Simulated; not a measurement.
## V2CuO6: the g tensor from first principles

Wanted: g and the hyperfine couplings of V2CuO6.

Method: DFT, PBE+U, plane-wave PAW, PAW set soft_2, collinear spin, scalar-relativistic.

## Step 1: The structure

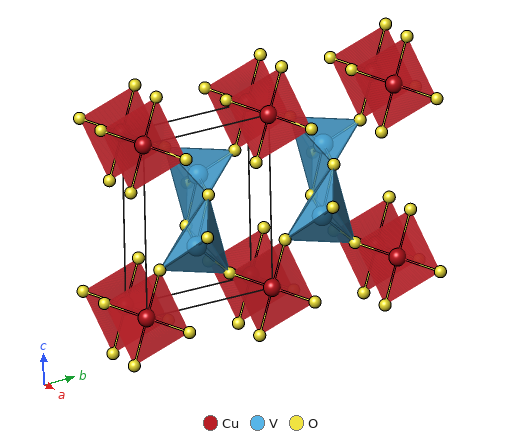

The cell as given, slightly off an axis (copper red, vanadium blue, oxygen yellow). 1×2×1 cells are drawn. Some periodic images of atoms are drawn too.

The structure is a relaxed one from the Materials Project, so its cell can be off by a few per cent.

The primitive cell that is run holds one Cu ion, whose images are parallel to it.

## Step 2: The main run

One collinear run gives the spin density, also at the nuclei; a second pass then couples the two spin channels by spin-orbit coupling for several directions of the moment, which gives orbital moments and direction energies. U = 5 eV on Cu is meant to offset the tendency of semilocal functionals to spread the spin.

Input file input.yaml:

```yaml
crystal:
  lattice:
    - [3.654391721, 0.0, 0.0]
    - [1.369314188, 4.7753053801, 0.0]
    - [0.5480755728, 1.4656840065, 6.6129012833]
  atoms:
    - { symbol: Cu, position: [0.0, 0.0, 0.0], spin: 1.0 }
    - { symbol: V, position: [0.801096, 0.439091, 0.324036] }
    - { symbol: V, position: [0.198904, 0.560909, 0.675964] }
    - { symbol: O, position: [0.714771, 0.554892, 0.594146] }
    - { symbol: O, position: [0.285229, 0.445108, 0.405854] }
    - { symbol: O, position: [0.730467, 0.709426, 0.115959] }
    - { symbol: O, position: [0.269533, 0.290574, 0.884041] }
    - { symbol: O, position: [0.933125, 0.120054, 0.250773] }
    - { symbol: O, position: [0.066875, 0.879946, 0.749227] }
magnetization:
  spin_polarized: true
kpoints:
  mp_grid: { grid: [5, 4, 3] }
scf:
  lower_state_search: "off"
  occupations: { method: fermi_dirac, width: 0.01 }
hamiltonian:
  xc: pbe
  hubbard: [{ species: Cu, l: d, u_eff: 5 }]
output:
  efg:
    contact_densities: true
    quadrupole_moments_barn: { Cu: -0.22, V: -0.052, O: -0.02558 }
  forces: true
  eigenstates:
    nscf_kmesh: { grid: [5, 4, 3] }
    top_band: c60
    magnetocrystalline_anisotropy:
      directions:
# [... lines on directions and stored grids left out ...]
```

On the command line:

```sh
> dft run input.yaml --threads 2 --pin off --max-ram 5120MiB --backend cpu --events-out ev --progress --plain --runs-dir out
```

Numbers of over 12 decimals in the logs are rounded to 6 here.

What it wrote:

```text
[...]
Engine: dft, x86_64-unknown-linux-gnu
Pseudopotentials: kind: paw
Pseudopotential: Cu, paw, valence charge 19, recommended cutoff 420 eV (normal), Cu.paw
Pseudopotential: V, paw, valence charge 13, recommended cutoff 420 eV (normal), V.paw
Pseudopotential: O, paw, valence charge 6, recommended cutoff 420 eV (normal), O.paw
Functional definition: PBE
  parameter kappa = 0.804
  parameter beta = 0.066725
  exchange = pbe_x(kappa = kappa, mu = beta*pi^2/3)
  correlation = pbe_c(beta = beta)
Crystal: 9 atoms, lattice volume = 115.401 Å³
Basis set: ecut = 420 eV, 2255 PW (Γ), exchange–correlation on 50×72×96 points (8 copies of the dense FFT grid, shifted against one another)
Bands: 50, of which v1, the nominal top of the filled ones, is band 41 counted from 1 (40 counted from 0)
Symmetry: 2 space group operations
Space group: P-1 (ITA 2), of the structure as read, at distance tolerance 4.9e-5 Å
Magnetic group: BNS 2.4 (UNI 4), of the structure as read, at distance tolerance 4.9e-5 Å
k-points: 31 of 60
Non-local potential: Cu, projectors of the file, l = 0: 3, l = 1: 2, l = 2: 3, l = 3: 1
Non-local potential: V, projectors of the file, l = 0: 3, l = 1: 2, l = 2: 3, l = 3: 1
Non-local potential: O, projectors of the file, l = 0: 2, l = 1: 2, l = 2: 1
PAW form: soft (Blöchl's): semilocal exchange-correlation on the pseudo side does not see the compensation charge
PAW one-centre angular grid: Cu, 590 points (default); XC on 64 Gauss nodes
PAW one-centre angular grid: V, 590 points (default); XC on 64 Gauss nodes
PAW one-centre angular grid: O, 110 points (default); XC on 64 Gauss nodes
Initial density: superposition of atomic densities (chi_scale 0.1, normalization cell, long waves kept (reshape's long-wave potential 0.08 eV rms))
Starting moments: Σ|m| = 1 μB on 1 of 9 sites
Initial wavefunctions: pseudopotential atomic-orbital guess
Functional: x = pbe(κ = 0.804, μ = 0.219515), c = pbe(β = 0.066725)
SCF iter   1: F=—  HF=-15856.773807 eV  |F-HF|=—  |Δ(HF+E_count)|=         —  Δρ=6.58e-2 (↑3.68e-2 ↓6.58e-2)  dr2=9.76e0  dr2_m=1.07e0  M=0.879 μB ∫|m|=0.899 μB  β_m=0.30  ethr=3.10e-3  ⟨swp⟩=6.0  Hψ=10370  notcnv=0
preconditioner: auto → Kerker (q_TF=auto, 2.572 Å⁻¹)  [metal: Δε(μ)=0.010 eV  Ē_g=8.924 eV  σ=0.010 eV  W_gap=0.25  n_scr=30 (ndim 8)  ℏωp=26.1 eV  f_vac=0.059  D(μ)=4.03/eV (n_scr^D=28)]
spin=Collinear: Kerker preconditioning applied to the charge; magnetization (m = ρ↑ − ρ↓) channel mixes plain (no charge-response kernel on spin).
SCF iter   2: F=—  HF=-15855.991835 eV  |F-HF|=—  |Δ(HF+E_count)|=   7.82e-1  Δρ=2.79e-2 (↑2.79e-2 ↓2.72e-2)  dr2=2.44e0  dr2_m=1.72e-1  M=1.000 μB ∫|m|=1.034 μB  β_m=0.30  ethr=3.10e-3  ⟨swp⟩=2.0  Hψ=5238  notcnv=0  defer=198
preconditioner: auto → Resta (q_TF=auto, 2.572 Å⁻¹)  ε∞=9.1  [insulator: Δε(μ)=0.366 eV  Ē_g=9.167 eV  σ=0.010 eV  W_gap=1.00  n_scr=30 (ndim 8)  ℏωp=26.1 eV  f_vac=0.060  D(μ)=0.00/eV (n_scr^D=0)  ε∞_Penn≈9.1]
spin=Collinear: Resta preconditioning applied to the charge; magnetization (m = ρ↑ − ρ↓) channel mixes plain (no charge-response kernel on spin).
SCF iter   3: F=—  HF=-15855.946453 eV  |F-HF|=—  |Δ(HF+E_count)|=   4.54e-2  Δρ=1.90e-2 (↑1.80e-2 ↓1.90e-2)  dr2=1.40e0  dr2_m=8.08e-2  M=1.000 μB ∫|m|=1.040 μB  β_m=0.30  ethr=3.01e-3  ⟨swp⟩=2.2  Hψ=4393  notcnv=0  defer=198
SCF iter   4: F=—  HF=-15855.915708 eV  |F-HF|=—  |Δ(HF+E_count)|=   3.07e-2  Δρ=1.03e-2 (↑7.62e-3 ↓1.03e-2)  dr2=1.69e-1  dr2_m=3.96e-2  M=1.000 μB ∫|m|=1.043 μB  β_m=0.30  ethr=1.73e-3  ⟨swp⟩=2.0  Hψ=5111  notcnv=0  defer=197
SCF iter   5: F=—  HF=-15855.981534 eV  |F-HF|=—  |Δ(HF+E_count)|=   6.58e-2  Δρ=7.16e-3 (↑6.68e-3 ↓7.16e-3)  dr2=1.11e-1  dr2_m=1.46e-2  M=1.000 μB ∫|m|=1.051 μB  β_m=1.00  ethr=2.09e-4  ⟨swp⟩=2.0  Hψ=4894  notcnv=0  defer=198
SCF iter   6: F=—  HF=-15856.043310 eV  |F-HF|=—  |Δ(HF+E_count)|=   6.18e-2  Δρ=5.11e-3 (↑3.21e-3 ↓5.11e-3)  dr2=6.22e-2  dr2_m=2.04e-3  M=1.000 μB ∫|m|=1.065 μB  β_m=1.00  ethr=1.38e-4  ⟨swp⟩=2.0  Hψ=3551  notcnv=0  defer=198
SCF iter   7: F=—  HF=-15856.080088 eV  |F-HF|=—  |Δ(HF+E_count)|=   3.68e-2  Δρ=1.53e-3 (↑1.49e-3 ↓1.53e-3)  dr2=5.56e-3  dr2_m=1.02e-5  M=1.000 μB ∫|m|=1.065 μB  β_m=0.30  ethr=7.68e-5  ⟨swp⟩=2.0  Hψ=4804  notcnv=0  defer=202
SCF iter   8: F=—  HF=-15856.105196 eV  |F-HF|=—  |Δ(HF+E_count)|=   2.51e-2  Δρ=1.41e-3 (↑8.02e-4 ↓1.41e-3)  dr2=2.69e-3  dr2_m=6.89e-4  M=1.000 μB ∫|m|=1.066 μB  β_m=1.00  ethr=6.86e-6  ⟨swp⟩=2.4  Hψ=6359  notcnv=0  defer=203
SCF iter   9: F=—  HF=-15856.119684 eV  |F-HF|=—  |Δ(HF+E_count)|=   1.45e-2  Δρ=5.48e-4 (↑5.48e-4 ↓3.67e-4)  dr2=4.25e-4  dr2_m=5.89e-5  M=1.000 μB ∫|m|=1.065 μB  β_m=1.00  ethr=3.32e-6  ⟨swp⟩=2.0  Hψ=5794  notcnv=0  defer=203
SCF iter  10: F=—  HF=-15856.127496 eV  |F-HF|=—  |Δ(HF+E_count)|=   7.81e-3  Δρ=9.29e-4 (↑3.23e-4 ↓9.29e-4)  dr2=6.75e-4  dr2_m=3.29e-4  M=1.000 μB ∫|m|=1.064 μB  β_m=1.00  ethr=5.25e-7  ⟨swp⟩=2.0  Hψ=5694  notcnv=0  defer=203
[...]
spin-set hold released at iteration 14 (site moments contracting): the magnetisation degrees of freedom join the quasi-Newton model from the next iteration; the mixer history was flushed
[...]
SCF iter  18: F=—  HF=-15856.142635 eV  |F-HF|=—  |Δ(HF+E_count)|=   1.09e-4  Δρ=3.87e-4 (↑3.87e-4 ↓3.55e-4)  dr2=7.69e-4  dr2_m=2.18e-6  M=1.000 μB ∫|m|=1.062 μB  β_m=0.56  ethr=5.59e-8  ⟨swp⟩=2.9  Hψ=6308  notcnv=0  defer=203
SCF iter  19: F=—  HF=-15856.142548 eV  |F-HF|=—  |Δ(HF+E_count)|=   8.64e-5  Δρ=6.13e-5 (↑3.69e-5 ↓6.13e-5)  dr2=8.47e-6  dr2_m=4.95e-7  M=1.000 μB ∫|m|=1.062 μB  β_m=0.78  ethr=5.59e-8  ⟨swp⟩=2.0  Hψ=5819  notcnv=0  defer=203
SCF iter  20: F=—  HF=-15856.142553 eV  |F-HF|=—  |Δ(HF+E_count)|=   4.80e-6  Δρ=4.95e-5 (↑2.92e-5 ↓4.95e-5)  dr2=4.65e-6  dr2_m=3.46e-7  M=1.000 μB ∫|m|=1.062 μB  β_m=0.89  ethr=1.05e-8  ⟨swp⟩=2.0  Hψ=4852  notcnv=0  defer=203
SCF iter  21: F=—  HF=-15856.142555 eV  |F-HF|=—  |Δ(HF+E_count)|=   1.51e-6  Δρ=3.12e-5 (↑2.70e-5 ↓3.12e-5)  dr2=3.25e-6  dr2_m=4.66e-8  M=1.000 μB ∫|m|=1.062 μB  β_m=0.82  ethr=5.74e-9  ⟨swp⟩=2.0  Hψ=4664  notcnv=0  defer=203
SCF iter  22: F=—  HF=-15856.142555 eV  |F-HF|=—  |Δ(HF+E_count)|=   1.31e-7  Δρ=1.23e-5 (↑4.96e-6 ↓1.23e-5)  dr2=1.83e-7  dr2_m=2.82e-8  M=1.000 μB ∫|m|=1.062 μB  β_m=0.91  ethr=4.01e-9  ⟨swp⟩=2.0  Hψ=4672  notcnv=0  defer=203
iter 23 did not close the SCF: its close was put off for a magnetic moment that had not settled (scf_convergence_deferred on its scf_iter line)
SCF iter  23: F=-15856.142555 eV  HF=-15856.142555 eV  |F-HF|=6.01e-9  |Δ(HF+E_count)|=   3.13e-7  Δρ=5.93e-6 (↑2.92e-6 ↓5.93e-6)  dr2=4.89e-8  dr2_m=4.17e-9  M=1.000 μB ∫|m|=1.062 μB  β_m=0.95  ethr=1.23e-10  ⟨swp⟩=13.2  Hψ=19087  notcnv=0
iter 24 met the thresholds in force, and the SCF goes on: an eigenvalue changes by 0.12 meV, over its tolerance of 0.07 meV (output.eigenvalues, Limitations)
SCF iter  24: F=-15856.142555 eV  HF=-15856.142555 eV  |F-HF|=3.91e-8  |Δ(HF+E_count)|=   8.19e-8  Δρ=3.46e-6 (↑3.41e-6 ↓3.46e-6)  dr2=4.81e-8  dr2_m=7.04e-10  M=1.000 μB ∫|m|=1.062 μB  β_m=0.84  ethr=6.04e-11  ⟨swp⟩=5.5  Hψ=17574  notcnv=0
SCF iter  25: F=-15856.142555 eV  HF=-15856.142555 eV  |F-HF|=1.07e-8  |Δ(HF+E_count)|=   1.60e-9  Δρ=2.01e-6 (↑1.67e-6 ↓2.01e-6)  dr2=1.48e-8  dr2_m=4.52e-10  M=1.000 μB ∫|m|=1.062 μB  ethr=5.94e-11  ⟨swp⟩=5.0  Hψ=16686  notcnv=0
SCF 1 converged in 25 iterations: F = -15856.142555 eV  dr2 = 1.48e-8
  greatest PAW one-centre occupation: 1.000 electrons in one spin orbital (limit 2), on the Cu atom at site 0 (counted from 0), in its partial waves of l = 0
NSCF: frozen V_eff on 31 k-points
Magnetocrystalline anisotropy: 0 of 31 k-points coupled
Magnetocrystalline anisotropy: 31 of 31 k-points coupled
SCF converged after 25 iterations
an eigenvalue changed by more than its tolerance at an iteration that met the thresholds in force, so the SCF went on 1 time: the last check found none over its tolerance
Magnetization: 1.0000 μB (41.0000 up, 40.0000 down)
Absolute magnetization: 1.0498 μB (∫|ρ↑−ρ↓|, with the PAW one-centre terms)
Spin contamination: 0.0047 ħ² per cell (⟨S²⟩ above its minimum at these occupations)
Per-site moments (μB) at R_I (Å): [(0.642964, 0.786846), (0.029524, 0.698268), (0.029524, 0.698268), (0.00692523, 0.786523), (0.00692523, 0.786523), (0.053879, 0.698268), (0.053879, 0.698268), (0.050955, 0.701798), (0.050955, 0.701798)]
Free energy (F): -15856.142555 eV
Harris-Foulkes:  -15856.142555 eV  (|F-HF|=1.07e-8)
Internal energy: -15856.142555 eV  (E = F + TS)
E sigma→0 (E₀):  -15856.142555 eV
Fermi energy:    5.889679 eV
[...]
--- Forces (eV/Å), atoms counted from 1 ---
  atom   1  Cu     0.00000000     0.00000000     0.00000000
  atom   2  V     -0.01952535    -0.17936650    -0.89947685
  atom   3  V      0.01952535     0.17936650     0.89947685
  atom   4  O      0.01065667    -0.09763666    -0.03651467
  atom   5  O     -0.01065667     0.09763666     0.03651467
  atom   6  O     -0.13627547    -0.77776094     0.97163034
  atom   7  O      0.13627547     0.77776094    -0.97163034
  atom   8  O     -0.00873108     1.14858006     0.51297525
  atom   9  O      0.00873108    -1.14858006    -0.51297525
  max |Σ_I F_I| component: 0.00e0 eV/Å
--- PAW observables at the nuclei: V_zz in 10²¹ V/m², potentials from the cell's mean, atoms counted from 1 ---
  atom   1  Cu V_zz =   -12.565312   η = 0.0863   by run symmetry: allowed   C_q = +66.8421 MHz
            electrostatic potential = -3751.510804 V   contact ρ = 147548.559867 e/Å³   contact ρ_s (e/Å³): all electrons -1.166247, valence +0.958439
[...]
atom   3  V  V_zz =    -3.454413   η = 0.3277   by run symmetry: allowed   C_q = +4.3434 MHz
            electrostatic potential = -2685.591616 V   contact ρ = 66016.703510 e/Å³   contact ρ_s (e/Å³): all electrons +0.157787, valence +0.226044
[...]
atom   6  O  V_zz =    -4.499259   η = 0.9361   by run symmetry: allowed   C_q = +2.7829 MHz
            electrostatic potential = -620.497350 V   contact ρ = 2159.879047 e/Å³   contact ρ_s (e/Å³): all electrons +0.494564, valence +0.573818
  atom   7  O  V_zz =    -4.499259   η = 0.9361   by run symmetry: allowed   C_q = +2.7829 MHz
            electrostatic potential = -620.497350 V   contact ρ = 2159.879047 e/Å³   contact ρ_s (e/Å³): all electrons +0.494564, valence +0.573818
  atom   8  O  V_zz =    -4.151795   η = 0.6663   by run symmetry: allowed   C_q = +2.5680 MHz
            electrostatic potential = -620.652943 V   contact ρ = 2159.721899 e/Å³   contact ρ_s (e/Å³): all electrons +0.425689, valence +0.502454
  atom   9  O  V_zz =    -4.151795   η = 0.6663   by run symmetry: allowed   C_q = +2.5680 MHz
            electrostatic potential = -620.652943 V   contact ρ = 2159.721899 e/Å³   contact ρ_s (e/Å³): all electrons +0.425689, valence +0.502454
--- Band table (eV; the first three rows and the last of 62) ---
[...]
Occupation matrices written to <dir>
```

It took 46 s on 2 threads of AMD EPYC 9R45, shared host; peak memory 0.95 GiB; 90 s of CPU time.

The cell carries 1.00 μB, S = 1/2 on each ion. Cu (atom 1) has 4 O at 1.91 to 1.95 Å round it and 0.64 μB in its sphere.

Energies and orbital moments by direction:

| direction | energy (meV) | orbital moment (μB) | on atom 1 (μB) |
| --- | --- | --- | --- |
| [1 0 0] | 0.0000 | 0.0853 | 0.0873 |
| [0 1 0] | -0.1682 | 0.0651 | 0.0684 |
| [0 0 1] | -0.3512 | 0.0448 | 0.0455 |
| [1 1 0] | -0.3745 | 0.0436 | 0.0453 |
| [1 0 1] | -0.0115 | 0.0823 | 0.0846 |
| [0 1 1] | -0.4250 | 0.0360 | 0.0363 |
| [1 1 1] | -0.3677 | 0.0429 | 0.0437 |

With g(n) = 2.0023 + L(n)/S, L and S summed over the cell's ions (S = 1/2), fitted to a symmetric tensor, the principal values are:

```csv
g,axis x,axis y,axis z
2.0690,0.06,0.56,0.83
2.0918,0.66,0.60,-0.46
2.2365,0.75,-0.57,0.33
```

For S = 1/2 there is no zero-field splitting, so the direction energies aren't used.

Isotropic hyperfine couplings from the spin density at the nuclei:

```
atom  nucleus  atoms with this value  A_iso (MHz)
   1     ⁶³Cu                      1       -204.8
   6      ¹⁷O                      2        -44.4
   8      ¹⁷O                      2        -38.2
   2      ⁵¹V                      2         27.5
   4      ¹⁷O                      2          0.0
```

The ion's own value rests on core polarisation and comes out too small in this program at this level.

## Step 3: Cost against result

No level is known beforehand to be right for these quantities, so the functional, U, numerical settings, the datasets and the positions are varied. All functionals run on PAW datasets made for PBE.

Times are on 2 threads of AMD EPYC 9R45, shared host.

| run | mesh | time | moment (μB) | g₁ | g₂ | g₃ | A_iso ⁶³Cu (MHz) | A_iso ¹⁷O (MHz) |
| --- | --- | --- | --- | --- | --- | --- | --- | --- |
| PBE+U Cu 5 eV | 5×4×3 | 46 s | 1.00 | 2.0690 | 2.0918 | 2.2365 | -204.8 | -44.4 |
| PBE | 5×4×3 | 42 s | 1.00 | 2.0560 | 2.0757 | 2.1912 | -193.3 | -45.0 |
| LDA | 5×4×3 | 18 s | 1.00 | 2.0581 | 2.0792 | 2.2063 | -157.1 | -44.5 |
| PBE+U Cu 3 eV | 5×4×3 | 43 s | 1.00 | 2.0629 | 2.0841 | 2.2180 | -201.6 | -45.1 |
| PBE+U Cu 5 eV, relaxed positions | 5×4×3 | 41 s | 1.00 | 2.0775 | 2.0948 | 2.2482 | -226.1 | -41.0 |
| PBE+U Cu 5 eV, finer mesh | 7×5×4 | 63 s | 1.00 | 2.0690 | 2.0918 | 2.2364 | -204.8 | -44.4 |
| PBE+U Cu 5 eV, JTH datasets | 5×4×3 | 64 s | 1.00 | 2.0691 | 2.0923 | 2.2384 | -200.0 | -44.5 |

## Step 4: What came out

- spin: S = 1/2 on Cu (as for Cu²⁺ d⁹), 4 O at 1.91 to 1.95 Å
- g: 2.0690, 2.0918, 2.2365
- A_iso on Cu, atom 1: -204.8 MHz (⁶³Cu)
- A_iso on O, atom 6: -44.4 MHz (¹⁷O)
- A_iso on O, atom 8: -38.2 MHz (¹⁷O)
- A_iso on V, atom 2: 27.5 MHz (⁵¹V)

What this shows: As a paramagnet of local spins, V2CuO6 has S = 1/2 on each ion and g = 2.0690, 2.0918, 2.2365 (PBE+U Cu 5 eV); the run puts the contact coupling on Cu at -205 MHz. The shift is positive: in a shell more than half full the orbital moment adds to the spin. One large and two small shifts mark a hole in the d(x²−y²) orbital of a flat or pyramidal site. The mean g shift is +0.105 at U = 0 eV, +0.119 at U = 3 eV and +0.130 at U = 5 eV. The run with finer mesh moves g by less than 0.0001. Over the levels the principal g values move by up to 0.0452. Other datasets (JTH, at their own cutoff of 1410 eV) move it by 0.0019. Relaxing the positions moves the mean g by +0.0078. Forces of up to 1.3 eV/Å remain on the given positions, so the site's shape, and with it g and the couplings, may be off. Orbital moments are counted in the atomic spheres alone, and such calculations usually give late ions like this one too small a g shift. The contact coupling of a d ion comes from core polarisation, which the runs underestimate, at times by more than half, by the functional and perhaps by the program's treatment of the core; the orbital part of the hyperfine coupling isn't included. The parallel pattern is a device, not a claim about the crystal's order. In it the couplings also hold the fields sent by neighbouring ions, which cancel in part in other patterns, so they aren't those of a dilute ion.

[Logs are printed without paths, hosts, clocks, repeated set-up lines and the standing remarks that a program may print on its own settings, such as how far it seeks lower states.]

[Hosts, paths, dates, database ids (printed as entryN), source tags and the programs' standing remarks are cut or masked in the printed files.]

[A later check with an all-electron program, on Mn²⁺ in one crystal, gave about the same coupling, so for Mn the shortfall against experiment is probably not the program's treatment of the core; other ions were not checked so.]
